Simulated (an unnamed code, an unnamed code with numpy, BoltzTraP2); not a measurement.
## CdTe: hole mobility, acoustic against temperature, fitted and tested on a withheld row

System: CdTe, 2 Cd and 2 Te in the cell, space group P6_3mc. Cell as run: a = 4.524, b = 4.524, c = 7.427 Å, angles 90.0, 90.0, 120.0°, 4 atoms. From the study “CdTe: polar coupling, polarons and model mobilities”.

Method: DFT LDA, scalar-relativistic, plane waves, PAW (unnamed code). Settings shared by all rows: cutoff 420 eV. The relaxation-time mobilities include in-scattering, computed again from the inputs after a first pass without it. The continuum model cannot tell whether a carrier traps itself on a few atoms, as holes do in many halides and oxides. Two models stand side by side: the polaron model dresses the carrier and counts polar modes alone, while the relaxation-time model keeps the bare mass and adds acoustic and impurity scattering, so their mobilities need not agree. Hellwarth's formula also reads low where kT is well under the phonon energy, by about 3kT/2ħω. These are closed-form models on parabolic, isotropic bands, good for trends.

Models at n = N_ionised = 1e16 cm^-3; no intervalley or optical deformation scattering.

The table, with one value held back:

```
temperature (K)  hole mobility, acoustic (cm²/Vs)
            100                              4290
            150                              2340
            200                              1520
            300                               826
            400                                 ?
            500                               384
            700                               232
```

Fit the rows given and predict the hole mobility, acoustic at temperature = 400 K.

**Law.** Phonon-limited mobilities often follow a power of the temperature over a limited range, a straight line of ln μ against ln T. Only rows from 200 K up are used. In symbols, ln μ = c0 + c1 ln T, with hole mobility, acoustic in cm²/Vs.

**Fit.** Least squares on 4 rows: the means are 5.94195 for ln T and 6.3601 for ln μ; the sums about the means are Sxx = 0.916402 and Sxy = -1.37497. So c1 = Sxy/Sxx = -1.5004 and c0 = 6.3601 − c1 × 5.94195 = 15.275.

```
temperature (K)    ln T    ln μ  computed     fit  computed − fit
            200  5.2983  7.3265      1520  1518.4             1.6
            300  5.7038  6.7166       826   826.4            -0.4
            500  6.2146  5.9506       384   384.0             0.0
            700  6.5511  5.4467       232   231.8             0.2
```

The exponent is c1 = -1.5, so μ goes as T^-1.5 over this range. This recovers the T^(−3/2) law that the deformation-potential formula has built in.

**Prediction.** At temperature = 400 K, ln T = 5.9915, the fit gives ln μ = 6.2854, so the law predicts 536.7 cm²/Vs. The computed value is 537 cm²/Vs, within one unit of its last digit of the prediction. The row lies between fitted rows, so this is an interpolation.

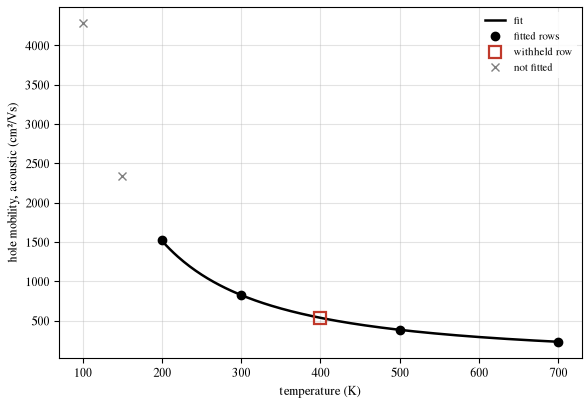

The rows, the fitted law and the withheld row.

Wall times in the study that this comes from, which may hold more runs than are used here (LDA, CdTe, 4 atoms), all on 2 threads of Arm Neoverse N1, shared host:

| program | run | k-mesh | cutoff | dense mesh | runs | wall time |
| --- | --- | --- | --- | --- | --- | --- |
| unnamed code | SCF | 6×6×4 | 420 eV | – | 2 | 9.3 to 9.4 s each |
| unnamed code | cell relaxation | 9×9×6 | 420 eV | – | 2 | 78 s to 2.4 min each |
| unnamed code | SCF | 9×9×6 | 420 eV | – | 1 | 75 s |
| unnamed code | SCF, dense-mesh levels and bands, from a saved state | 9×9×6 | 420 eV | 18×18×8 | 1 | 2.1 min |
| unnamed code | SCF and states at listed k-points, from a saved state | 9×9×6 | 420 eV | – | 1 | 70 s |
| BoltzTraP2 | BoltzTraP2 interpolation and integration | – | – | 18×18×8 | 1 | 7.3 s |
| unnamed code | relaxation of atoms and states at listed k-points | 6×6×4 | 420 eV | – | 6 | 21 to 87 s each |
| unnamed code | relaxation of atoms | 6×6×4 | 420 eV | – | 2 | 62 to 85 s each |
| unnamed code | DFPT phonons | 9×9×6 | 420 eV | – | 1 | 22 min |

[Launcher and loader lines and one remark on files are left out of these logs.]

[Logs are printed without paths, hosts, clocks, repeated set-up lines and the standing remarks that a program may print on its own settings, such as how far it seeks lower states.]

[Hosts, paths, dates, database ids (printed as entryN), source tags and the programs' standing remarks are cut or masked in the printed files.]
